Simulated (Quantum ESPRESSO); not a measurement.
# Au: density of states by element and shell

Gold (Au) (space group Fm3̄m, No. 225); a = 4.070 Å. Computed with PBE and spin–orbit coupling in Quantum ESPRESSO (a plane-wave cutoff of 1034 eV and 18 × 18 × 18 k-points). The curves are smoothed (Gaussian, σ = 0.25 eV). Zero is the Fermi level. Much of the empty weight without a curve is what the projection leaves unassigned; the run counts them as Au 6p, though other empty shells have a part in them.

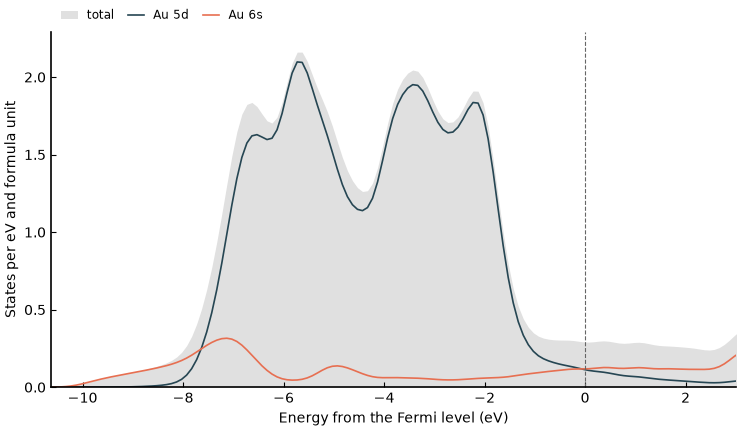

At the Fermi level the density of states is 0.29 states per eV and formula unit, a mix of Au 5d (40 %) and Au 6s (40 %). In the bands from −10.0 to 0 eV the Au 5d states hold 9.7 electrons per atom, on average at −4.3 eV. The tallest filled peak in the plot stands near −5.6 eV and is nearly all Au 5d (97 %).

Wall times in the study that this comes from, which may hold more runs than are used here (PBE, spin-orbit, Au, 1 atom, k-mesh 18×18×18, cutoff 1034 eV), all on 4 MPI ranks of Intel Xeon 6975P-C (Granite Rapids), shared host:

| program | run | wall time |
| --- | --- | --- |
| Quantum ESPRESSO's pw.x | SCF | 48 s |
| Quantum ESPRESSO's projwfc.x | projections | 3.2 s |

Each time is that of one step. Some steps read the files of earlier runs, which need not all be listed here.

[This study's Quantum ESPRESSO runs used version 7.5.]
